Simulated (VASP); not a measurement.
# BP: NMR shieldings

Aim: NMR shielding tensors and field gradients of BP. The cell is of the zinc-blende type, one of the forms listed for this formula. The start is a cell from a database of measured crystal structures.

Main program and level: VASP 6.6.1; LDA; plane waves and PAW (P, B), in the first sound run; inputs show where later runs differ.

## 1. The starting structure

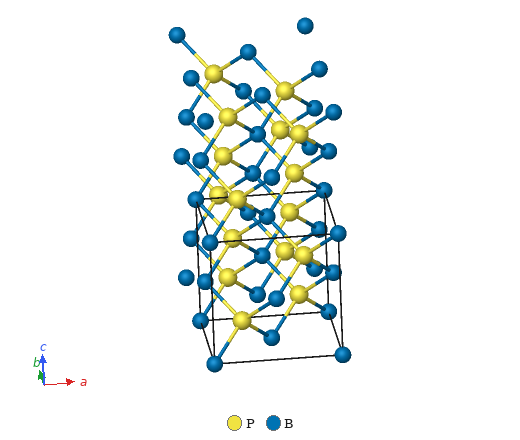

Start, viewed slightly off an axis; phosphorus yellow, boron blue. 1×2×2 cells are drawn. This picture shows the conventional cell, with its axes. Bonds to atoms that aren't drawn are left out. Some periodic images of atoms are drawn too.

## 2. Ground state

Linear response needs an insulator, so the gap is checked first.

Input file INCAR:

```
SYSTEM = BP
PREC = Accurate
ENCUT = 420
EDIFF = 1E-07
NELM = 100
ISMEAR = 0
SIGMA = 0.01
LREAL = .FALSE.
ALGO = Normal
GGA = CA
NBANDS = 10
LORBIT = 11
LWAVE = .FALSE.
LCHARG = .FALSE.
KPAR = 2
```

Input file POSCAR:

```
BP
1.0
    0.0000000000      2.2690000000      2.2690000000
    2.2690000000      0.0000000000      2.2690000000
    2.2690000000      2.2690000000      0.0000000000
P B
1 1
Direct
    0.7500000000      0.7500000000      0.7500000000
    0.0000000000      0.0000000000      0.0000000000
```

Input file KPOINTS:

```
Automatic mesh
0
Gamma
8 8 8
0 0 0
```

PAW data sets: P and B (PBE family, release 64).

Command:

```bash
$ mpirun -np 2 vasp_std
```

Log:

```text
[banner, memory and clock lines left out]
running    2 mpi-ranks, on    1 nodes
 distrk:  each k-point on    1 cores,    2 groups
 distr:  one band on    1 cores,    1 groups

 POSCAR found type information on POSCAR P B
 POSCAR found :  2 types and       2 ions
|                                                                             |
|               ----> ADVICE to this user running VASP <----                  |
|                                                                             |
|     You enforced a specific xc type in the INCAR file but a different       |
|     [... a line on the potential file left out ...]
|     I HOPE YOU KNOW WHAT YOU ARE DOING!                                     |
|                                                                             |

 LDA part: xc-table for (Slater(with rela. corr.)+CA(PZ))
 , standard interpolation
 POSCAR, INCAR and KPOINTS ok, starting setup
 FFT: planning ... GRIDC
 FFT: planning ... GRID_SOFT
 FFT: planning ... GRID
 WAVECAR not read
 entering main loop
       N       E                     dE             d eps       ncg     rms          rms(c)
DAV:   1     0.529740898720E+01    0.52974E+01   -0.35865E+03   588   0.609E+02
DAV:   2    -0.145986137820E+02   -0.19896E+02   -0.19286E+02   820   0.101E+02
DAV:   3    -0.150313760074E+02   -0.43276E+00   -0.43212E+00   706   0.142E+01
DAV:   4    -0.150331636942E+02   -0.17877E-02   -0.17875E-02   734   0.107E+00
DAV:   5    -0.150331726115E+02   -0.89173E-05   -0.89171E-05   676   0.674E-02    0.615E+00
DAV:   6    -0.143766416207E+02    0.65653E+00   -0.15267E+00   646   0.567E+00    0.318E+00
DAV:   7    -0.142678663247E+02    0.10878E+00   -0.24017E-01   730   0.262E+00    0.113E+00
DAV:   8    -0.142557305303E+02    0.12136E-01   -0.33659E-02   676   0.991E-01    0.213E-01
DAV:   9    -0.142557548315E+02   -0.24301E-04   -0.67735E-04   658   0.194E-01    0.151E-01
DAV:  10    -0.142557508381E+02    0.39935E-05   -0.14018E-04   648   0.704E-02    0.262E-02
DAV:  11    -0.142557525394E+02   -0.17014E-05   -0.51058E-06   748   0.125E-02    0.286E-02
DAV:  12    -0.142557522611E+02    0.27830E-06   -0.21598E-06   692   0.643E-03    0.849E-03
DAV:  13    -0.142557522666E+02   -0.54781E-08   -0.52842E-08   356   0.171E-03
   1 F= -.14255752E+02 E0= -.14255752E+02  d E =-.834441E-34
```

Elapsed: 3.8 s, on 2 MPI ranks of AMD EPYC 7R43, shared host; peak memory 0.17 GiB; 6.7 s of CPU time.

Lines that name or quote the potential files are left out of all logs, and their timing lines are given in words.

OUTCAR, selected parts (step 2):

```text
ion  position               nearest neighbor table
   1  0.750  0.750  0.750-   2 1.97   2 1.97   2 1.97   2 1.97
   2  0.000  0.000  0.000-   1 1.97   1 1.97   1 1.97   1 1.97

  LATTYP: Found a face centered cubic cell.
 ALAT       =     4.5380000000

 Subroutine GETGRP returns: Found 24 space group operations
 (whereof 24 operations were pure point group operations)

The static configuration has the point symmetry T_d .

 Found     29 irreducible k-points:

   k-points           NKPTS =     29   k-points in BZ     NKDIM =     29   number of bands    NBANDS=     10

   dimension x,y,z NGX =    24 NGY =   24 NGZ =   24
   dimension x,y,z NGXF=    48 NGYF=   48 NGZF=   48

   ENCUT  =  420.0 eV  30.87 Ry    5.56 a.u.   5.36  5.36  5.36*2*pi/ulx,y,z

   NELECT =       8.0000    total number of electrons

 k-points in reciprocal lattice and weights: Automatic mesh
   0.00000000  0.00000000  0.00000000       0.002
   0.12500000  0.00000000  0.00000000       0.016
   0.25000000  0.00000000  0.00000000       0.016
   0.37500000  0.00000000  0.00000000       0.016
   0.50000000  0.00000000  0.00000000       0.008
   0.12500000  0.12500000  0.00000000       0.012
   0.25000000  0.12500000  0.00000000       0.047
   0.37500000  0.12500000  0.00000000       0.047
   0.50000000  0.12500000  0.00000000       0.047
[...]
-0.37500000  0.50000000  0.12500000       0.023
  -0.25000000  0.50000000  0.25000000       0.012

 average (electrostatic) potential at core
       1 -81.0700       2 -24.7998

 E-fermi :   7.3417

 k-point     1 :       0.0000    0.0000    0.0000
  band No.  band energies     occupation
      1      -8.1539      2.00000
      2       7.2591      2.00000
      3       7.2591      2.00000
      4       7.2591      2.00000
      5      10.6405      0.00000
      6      10.6405      0.00000
      7      10.6405      0.00000
      8      14.6326      0.00000
      9      18.4989      0.00000
    ...

 k-point     2 :       0.1250    0.0000    0.0000
  band No.  band energies     occupation
      1      -7.8730      2.00000
      2       5.4107      2.00000
      3       6.8295      2.00000
      4       6.8295      2.00000
      5      11.1711      0.00000
      6      11.2328      0.00000
      7      11.2328      0.00000
      8      15.3941      0.00000
      9      18.5599      0.00000
    ...

 k-point     3 :       0.2500    0.0000    0.0000
  band No.  band energies     occupation
      1      -7.0484      2.00000
      2       2.4232      2.00000
      3       6.1394      2.00000
      4       6.1394      2.00000
      5      11.2550      0.00000
      6      12.0029      0.00000
      7      12.0029      0.00000
      8      16.7472      0.00000
      9      18.2703      0.00000
    ...

  Total       -0.6279257     -0.6279257     -0.6279257     -0.0000000     -0.0000000     -0.0000000
  in kB      -43.0611242    -43.0611242    -43.0611242     -0.0000000     -0.0000000     -0.0000000
  external PRESSURE =     -43.0611242 kB  Pullay stress =       0.0000000 kB

  energy-cutoff  :      420.00
  volume of cell :       23.36
      direct lattice vectors                 reciprocal lattice vectors
     0.000000000  2.269000000  2.269000000    -0.220361393  0.220361393  0.220361393
     2.269000000  0.000000000  2.269000000     0.220361393 -0.220361393  0.220361393
     2.269000000  2.269000000  0.000000000     0.220361393  0.220361393 -0.220361393

 POSITION                                       TOTAL-FORCE (eV/Angst)
 -----------------------------------------------------------------------------------
      3.40350      3.40350      3.40350        -0.000000     -0.000000     -0.000000
      0.00000      0.00000      0.00000         0.000000      0.000000      0.000000
 -----------------------------------------------------------------------------------
    total drift:                               -0.000000     -0.000000     -0.000000

  FREE ENERGIE OF THE ION-ELECTRON SYSTEM (eV)
  ---------------------------------------------------
  free  energy   TOTEN  =       -14.2557522666 eV

  energy  without entropy=      -14.2557522666  energy(sigma->0) =      -14.25575227

 total charge
# of ion       s       p       d       tot
------------------------------------------
    1        0.986   1.570   0.000   2.556
    2        0.654   1.275   0.000   1.929
--------------------------------------------------
tot          1.640   2.845   0.000   4.485

[... 3 further parts left out ...]
```

The gap is read on the k-mesh alone, so it is an upper bound where the band edges lie off the mesh. The PAW data sets were made with PBE, though LDA sets exist; this is a small mismatch.

Numbers from this step:

- free energy (TOTEN): -14.26 eV
- Fermi energy: 7.342 eV
- pressure: -4.306 GPa
- gap on the k-mesh: 1.225 eV
- least direct gap on the k-mesh: 3.381 eV

The cell has a gap of 1.23 eV on this mesh and a pressure of -4.3 GPa, which holds the misfit of the given cell and coordinates with this functional, and any error of cutoff, mesh and data sets.

(Part 1 of 4 ends here.)

[Lines on the potential files, build, host, timing and source positions are cut from VASP's logs without a mark.]

[Logs are printed without paths, hosts, clocks, repeated set-up lines and the standing remarks that a program may print on its own settings, such as how far it seeks lower states.]

[Hosts, paths, dates, database ids (printed as entryN), source tags and the programs' standing remarks are cut or masked in the printed files.]
